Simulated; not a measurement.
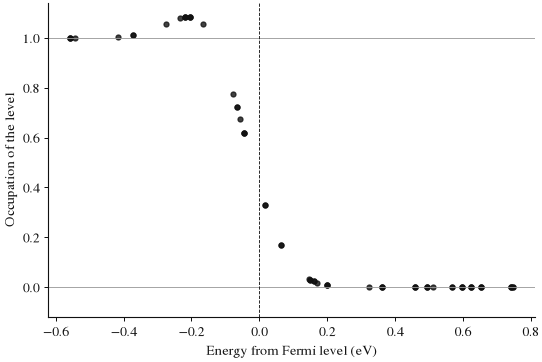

Occupations of the one-electron levels of the k mesh against their energy, from a run on Rh, space group P6_3/mmc, 16 atoms in the cell, with the program.

Question: Name the smearing function and its width.

Answer: cold (Marzari-Vanderbilt) smearing with a width of 0.15 eV. The occupations overshoot 1 below the Fermi level (up to 1.08) but never turn negative, and they are not symmetric about it.

Timing: the run behind this (16 atoms in its input) took 8 s on one thread of Arm Neoverse V2. The host was shared, and the program was a development build.
